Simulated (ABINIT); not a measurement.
**InSe: optical-spectrum calculation (part 1 of 2)**

- system: InSe (R3m, 4 atoms in the cell)
- method: Kohn-Sham DFT of a periodic cell, PBEsol, PseudoDojo NC SR PBEsol v0.4.1 standard, no spin polarisation (ABINIT 10.8.3)

The structure derives from an entry of the Crystallography Open Database.

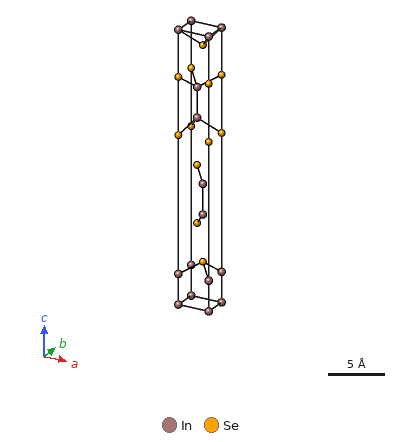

**Figure 1.** The structure (ball-and-stick view of the cell 3 times as large as that of the calculation, set on its symmetry axes, seen slightly off an axis). An atom can appear more than once, as a periodic image. Near neighbours in the periodic cell (some may lie outside the picture): In has 1 In at 2.82 Å and 3 Se at 2.63 to 2.64 Å; Se has 3 In at 2.63 to 2.64 Å.

**Input**
```
ndtset 3

pp_dirpath "./"
pseudos "In.upf, Se.upf"

acell 3*1.0
rprim
     3.7794522493     2.1820677735    15.9492884918
    -3.7794522493     2.1820677735    15.9492884918
     0.0000000000    -4.3641355471    15.9492884918
ntypat 2
znucl 49 34
natom 4
typat 1 1 2 2
xred
   0.8886000000   0.8886000000   0.8886000000
            0.0            0.0            0.0
   0.1719000000   0.1719000000   0.1719000000
   0.3835000000   0.3835000000   0.3835000000

ecut 1061.244064 eV

ngkpt 8 8 8
nshiftk 1
shiftk 0.0 0.0 0.0
istwfk *1

ixc -116133

occopt 1

nstep 80
diemac 6.0

iomode 3
prteig 0
prtebands 0

nband1 29
tolvrs1 1.0e-12
prtden1 1
prtwf1 0
kptopt1 1

iscf2 -2
getden2 1
nband2 45
nbdbuf2 4
tolwfr2 1.0e-12
nstep2 120
prtden2 0
kptopt2 1

optdriver3 8
wfk_task3 "wfk_optics_fullbz"
getwfk3 2
nband3 41
kptopt3 1
prtevk3 1
inclvkb3 2
```

**File optic.abi**
```
&FILES
 ddkfile_1 = 'runo_DS3_1_EVK.nc',
 ddkfile_2 = 'runo_DS3_2_EVK.nc',
 ddkfile_3 = 'runo_DS3_3_EVK.nc',
 wfkfile = 'runo_DS3_WFK.nc'
/
&PARAMETERS
 broadening = 0.007350,
 domega = 0.002,
 maxomega = 0.8,
 scissor = 0.000000,
 tolerance = 0.002
/
&COMPUTATIONS
 num_lin_comp = 2,
 lin_comp = 11,33,
 num_nonlin_comp = 2,
 nonlin_comp = 333,311
/
```

Hardware: 4 threads of Arm Neoverse V1, 24 GiB of memory available, shared host.

Launch command:
```bash
mpirun --bind-to none -np 4 abinit run.abi > log 2>&1
optic optic.abi > optic.log 2>&1
```

**Output**
```
.Version 10.8.3 of ABINIT
 DATASET    1 : space group R3 m (#160); Bravais hR (rhombohedral)
================================================================================
 Values of the parameters that define the memory need for DATASET  1.
     intxc =       0    ionmov =       0      iscf =       7    lmnmax =       6
     lnmax =       6     mgfft =      96  mpssoang =       3    mqgrid =    3001
     natom =       4  nloc_mem =       1    nspden =       1   nspinor =       1
    nsppol =       1      nsym =       6    n1xccc =    2501    ntypat =       2
    occopt =       1   xclevel =       2
       mpw =        9231          nfft =      884736          nkpt =          65
================================================================================
================================================================================

 DATASET    2 : space group R3 m (#160); Bravais hR (rhombohedral)
================================================================================
 Values of the parameters that define the memory need for DATASET  2.
     intxc =       0    ionmov =       0      iscf =      -2    lmnmax =       6
     lnmax =       6     mgfft =      96  mpssoang =       3    mqgrid =    3001
     natom =       4  nloc_mem =       1    nspden =       1   nspinor =       1
    nsppol =       1      nsym =       6    n1xccc =    2501    ntypat =       2
    occopt =       1   xclevel =       2
       mpw =        9231          nfft =      884736          nkpt =          65
================================================================================
================================================================================

 DATASET    3 : space group R3 m (#160); Bravais hR (rhombohedral)
================================================================================
 Values of the parameters that define the memory need for DATASET  3.
     intxc =       0    ionmov =       0      iscf =       7    lmnmax =       6
     lnmax =       6     mgfft =      96  mpssoang =       3    mqgrid =    3001
     natom =       4  nloc_mem =       1    nspden =       1   nspinor =       1
    nsppol =       1      nsym =       6    n1xccc =    2501    ntypat =       2
    occopt =       1   xclevel =       2
       mpw =        9231          nfft =      884736          nkpt =          65
================================================================================
================================================================================

--------------------------------------------------------------------------------
------------- Echo of variables that govern the present computation ------------
--------------------------------------------------------------------------------
 -outvars: echo values of preprocessed input variables --------
            acell      1.0000000000E+00  1.0000000000E+00  1.0000000000E+00 Bohr
              amu      1.14820000E+02  7.89600000E+01
           diemac      6.00000000E+00
             ecut      3.90000000E+01 Hartree
           getden1          0
           getden2          1
           getden3          0
           getwfk1          0
           getwfk2          0
           getwfk3          2
             iscf1          7
             iscf2         -2
             iscf3          7
                       outvar_i_n : Printing only first  50 k-points.
              ixc     -116133
           jdtset        1    2    3
                       outvar_i_n : Printing only first  50 k-points.
         kptrlatt        8    0    0      0    8    0      0    0    8
          kptrlen      6.04712360E+01
            natom           4
            nband1         29
            nband2         45
            nband3         41
           nbdbuf1          0
           nbdbuf2          4
           nbdbuf3          0
           ndtset           3
            ngfft          96      96      96
             nkpt          65
            nstep1         80
            nstep2        120
            nstep3         80
             nsym           6
           ntypat           2
        optdriver1          0
        optdriver2          0
        optdriver3          8
           prtden1          1
           prtden2          0
           prtden3          1
        prtebands           0
           prteig           0
           prtevk1          0
           prtevk2          0
           prtevk3          1
            prtwf1          0
            prtwf2          1
            prtwf3          1
            rprim      3.7794522493E+00  2.1820677735E+00  1.5949288492E+01
                      -3.7794522493E+00  2.1820677735E+00  1.5949288492E+01
                       0.0000000000E+00 -4.3641355471E+00  1.5949288492E+01
          spgroup         160
           tolvrs1     1.00000000E-12
           tolvrs2     0.00000000E+00
           tolvrs3     0.00000000E+00
           tolwfr1     0.00000000E+00
           tolwfr2     1.00000000E-12
           tolwfr3     0.00000000E+00
            typat      1  1  2  2
         wfk_task1          0
         wfk_task2          0
         wfk_task3          7
                       outvars : Printing only first  50 k-points.
           xangst     -3.0961892220E-16 -4.7022575406E-11  2.2499351985E+01
                       0.0000000000E+00  0.0000000000E+00  0.0000000000E+00
                      -1.0465246063E-17 -9.0965316552E-12  4.3525079970E+00
                      -1.7582319794E-17 -2.0293982415E-11  9.7102199934E+00
            xcart     -5.8509496635E-16 -8.8859789253E-11  4.2517613261E+01
                       0.0000000000E+00  0.0000000000E+00  0.0000000000E+00
                      -1.9776448899E-17 -1.7189953524E-11  8.2250480752E+00
                      -3.3225769069E-17 -3.8350068768E-11  1.8349656410E+01
             xred      8.8860000000E-01  8.8860000000E-01  8.8860000000E-01
                       0.0000000000E+00  0.0000000000E+00  0.0000000000E+00
                       1.7190000000E-01  1.7190000000E-01  1.7190000000E-01
                       3.8350000000E-01  3.8350000000E-01  3.8350000000E-01
            znucl       49.00000   34.00000

================================================================================

 chkinp: Checking input parameters for consistency, jdtset=   1.

 chkinp: Checking input parameters for consistency, jdtset=   2.

 chkinp: Checking input parameters for consistency, jdtset=   3.

================================================================================
== DATASET  1 ==================================================================

--- !DatasetInfo
iteration_state: {dtset: 1, }
dimensions: {natom: 4, nkpt: 65, mband: 29, nsppol: 1, nspinor: 1, nspden: 1, mpw: 9231, }
cutoff_energies: {ecut:  39.0, pawecutdg:  -1.0, }
electrons: {nelect:   5.80000000E+01, charge:   0.00000000E+00, occopt:   1.00000000E+00, tsmear:   1.00000000E-02, }
meta: {optdriver: 0, ionmov: 0, optcell: 0, iscf: 7, paral_kgb: 0, }
...

 Real(R)+Recip(G) space primitive vectors, cartesian coordinates (Bohr,Bohr^-1):
 R(1)=  3.7794522  2.1820678 15.9492885  G(1)=  0.1322943  0.0763802  0.0208996
 R(2)= -3.7794522  2.1820678 15.9492885  G(2)= -0.1322943  0.0763802  0.0208996
 R(3)=  0.0000000 -4.3641355 15.9492885  G(3)=  0.0000000 -0.1527603  0.0208996
 Unit cell volume ucvol=  7.8920470E+02 bohr^3
 Angles (23,13,12)=  2.64251818E+01  2.64251818E+01  2.64251818E+01 degrees

 getcut: wavevector=  0.0000  0.0000  0.0000  ngfft=  96  96  96
         ecut(hartree)=     39.000   => boxcut(ratio)=   2.06516

--- Pseudopotential description ------------------------------------------------
- pspini: atom type   1  psp file is ./In.upf
  49.00000  13.00000  180301                  znucl, zion, pspdat
12 -116133 2 -1 1940                          pspcod,pspxc,lmax,lloc,mmax
     nproj     2     2     2

- pspini: atom type   2  psp file is ./Se.upf
  34.00000  16.00000  180301                  znucl, zion, pspdat
12 -116133 2 -1 1198                          pspcod,pspxc,lmax,lloc,mmax
     nproj     2     2     2

   6.30558179E+03                                ecore*ucvol(ha*bohr**3)
--------------------------------------------------------------------------------

================================================================================

--- !BeginCycle
iteration_state: {dtset: 1, }
solver: {iscf: 7, nstep: 80, nline: 4, wfoptalg: 0, }
tolerances: {tolvrs: 1.00E-12, }
...

     iter   Etot(hartree)      deltaE(h)  residm     vres2
 ETOT  1  -359.95193427864    -3.600E+02 2.046E+00 1.054E+05
 ETOT  2  -371.14325992492    -1.119E+01 1.786E-01 2.776E+05
 ETOT  3  -374.34670153598    -3.203E+00 1.265E-01 1.819E+04
 ETOT  4  -374.60267474184    -2.560E-01 8.713E-02 1.359E+04
 ETOT  5  -374.74046936612    -1.378E-01 5.636E-03 6.754E+03
 ETOT  6  -374.81590897924    -7.544E-02 1.221E-03 3.562E+03
 ETOT  7  -374.85593689934    -4.003E-02 8.131E-04 1.446E+03
 ETOT  8  -374.87942122825    -2.348E-02 2.846E-04 2.278E+02
 ETOT  9  -374.88350140271    -4.080E-03 4.186E-04 5.878E+00
 ETOT 10  -374.88358525648    -8.385E-05 2.084E-04 1.630E-01
 ETOT 11  -374.88358732872    -2.072E-06 1.858E-04 2.322E-02
 ETOT 12  -374.88358834081    -1.012E-06 7.919E-05 4.413E-03
 ETOT 13  -374.88358872931    -3.885E-07 7.873E-05 4.691E-04
 ETOT 14  -374.88358896038    -2.311E-07 3.065E-05 2.557E-05
 ETOT 15  -374.88358910273    -1.423E-07 3.233E-05 2.872E-05
 ETOT 16  -374.88358919217    -8.944E-08 1.189E-05 6.632E-05
 ETOT 17  -374.88358924829    -5.612E-08 1.310E-05 9.450E-05
 ETOT 18  -374.88358928405    -3.576E-08 4.660E-06 7.786E-05
 ETOT 19  -374.88358930636    -2.231E-08 5.270E-06 9.317E-05
 ETOT 20  -374.88358932088    -1.453E-08 1.835E-06 3.790E-05
 ETOT 21  -374.88358932997    -9.087E-09 2.095E-06 1.091E-05
 ETOT 22  -374.88358933563    -5.664E-09 7.273E-07 3.587E-06
 ETOT 23  -374.88358933911    -3.476E-09 8.301E-07 7.181E-08
 ETOT 24  -374.88358934140    -2.290E-09 2.904E-07 7.619E-08
 ETOT 25  -374.88358934283    -1.428E-09 3.332E-07 3.492E-07
 ETOT 26  -374.88358934368    -8.482E-10 1.164E-07 4.386E-07
 ETOT 27  -374.88358934424    -5.602E-10 1.341E-07 1.563E-06
 ETOT 28  -374.88358934462    -3.838E-10 4.654E-08 9.476E-07
 ETOT 29  -374.88358934485    -2.355E-10 5.332E-08 7.445E-07
 ETOT 30  -374.88358934498    -1.274E-10 1.845E-08 1.634E-07
 ETOT 31  -374.88358934507    -9.129E-11 2.132E-08 2.452E-07
 ETOT 32  -374.88358934517    -9.163E-11 7.408E-09 4.260E-07
 ETOT 33  -374.88358934516     7.731E-12 8.548E-09 6.334E-07
 ETOT 34  -374.88358934524    -8.077E-11 2.988E-09 9.506E-07
 ETOT 35  -374.88358934518     5.656E-11 3.574E-09 2.462E-06
 ETOT 36  -374.88358934520    -1.717E-11 1.240E-09 4.096E-06
 ETOT 37  -374.88358934515     4.582E-11 1.557E-09 7.527E-06
 ETOT 38  -374.88358934522    -6.469E-11 3.980E-10 2.065E-07
 ETOT 39  -374.88358934526    -3.990E-11 5.474E-10 2.390E-08
 ETOT 40  -374.88358934520     6.082E-11 1.361E-10 2.962E-08
 ETOT 41  -374.88358934523    -3.672E-11 2.059E-10 2.899E-09
 ETOT 42  -374.88358934523     7.162E-12 4.973E-11 2.927E-09
 ETOT 43  -374.88358934520     2.456E-11 7.450E-11 7.807E-11
 ETOT 44  -374.88358934524    -3.644E-11 1.811E-11 1.026E-10
 ETOT 45  -374.88358934522     1.569E-11 2.637E-11 3.407E-11
 ETOT 46  -374.88358934524    -2.063E-11 6.483E-12 3.159E-12
 ETOT 47  -374.88358934524     7.844E-12 9.454E-12 8.939E-12
 ETOT 48  -374.88358934525    -1.137E-11 2.330E-12 5.346E-13

 At SCF step   48       vres2   =  5.35E-13 < tolvrs=  1.00E-12 =>converged.

 Cartesian components of stress tensor (hartree/bohr^3)
  sigma(1 1)= -1.32532899E-05  sigma(3 2)=  2.11335926E-14
  sigma(2 2)= -1.32532900E-05  sigma(3 1)=  0.00000000E+00
  sigma(3 3)=  2.25278199E-05  sigma(2 1)=  0.00000000E+00
```
